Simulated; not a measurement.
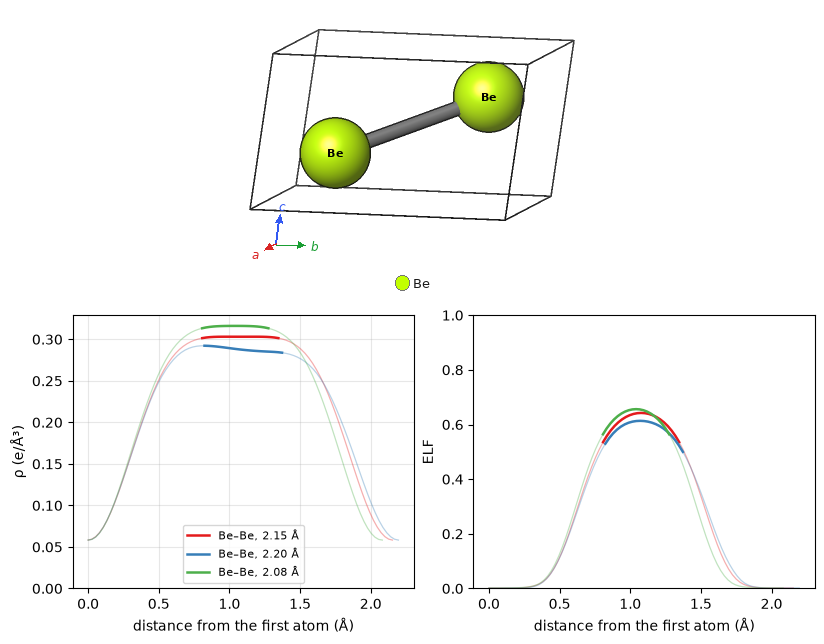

The picture shows: Be. Valence pseudo-density and ELF along straight lines between neighbouring atoms. Thin, pale parts lie inside the atomic spheres. The structure is drawn too.

Space group P2₁/m; changed on purpose from its base cell (mode 4 frozen in at -0.070 Å, equal normal strain along x, y and z -0.0083); not relaxed (largest force 0.6 eV/Å); computed pressure about 4 GPa in this cell.

Theory: DFT PBE+D3(BJ), scalar-relativistic, plane waves, PAW.

Core electrons are frozen (PAW), and the valence fields are smoothed inside the atomic spheres.

The calculation's input:

```
crystal:
  lattice:
    - [2.1958187964, 0.0, 0.0]
    - [-1.0979093982, 1.9016348598, 0.0]
    - [0.0, 0.0, 3.4710545157]
  atoms:
    - { symbol: Be, position: [0.3019449737, 0.6666666667, 0.25] }
    - { symbol: Be, position: [0.6980550263, 0.3333333333, 0.75] }
basis:
  ecutwfc: 520.0
kpoints:
  mp_grid: { grid: [24, 24, 12] }
hamiltonian:
  xc: pbe
  dispersion: d3bj
scf:
  occupations: { method: gaussian, width: 0.15 }
output:
  forces: true
  stress: true
  eigenvalues: true
  write_density: true
  write_potential: true
  elf: true
  volumetric_format: npy
```

Launched as:

```sh
dft run input.yaml --threads 1 --pin off --max-ram 2048MiB --backend cpu --events-out ev --progress --plain --runs-dir out
```

Below, planes, directions and counts refer to the conventional cell (a = 2.20 Å, b = 3.47 Å, c = 2.20 Å, α = 90.00°, β = 120.00°, γ = 90.00°).

What can be read from the curves?

Answer. Be–Be (2.15 Å): ρ at the midpoint is about 0.3 e/Å³; the ELF peaks at about 0.65 between the atoms.
Be–Be (2.20 Å): ρ is about 0.29 e/Å³ halfway; the ELF peaks at about 0.60 between the atoms.
Be–Be (2.08 Å): the density is about 0.32 e/Å³ at the midpoint; the ELF peaks at about 0.65 between the atoms.

Time and hardware: the PBE+D3(BJ) single point behind this (2 atoms in its input) took 21 s on one thread of Arm Neoverse V1. The host was shared, and the program was a development build.
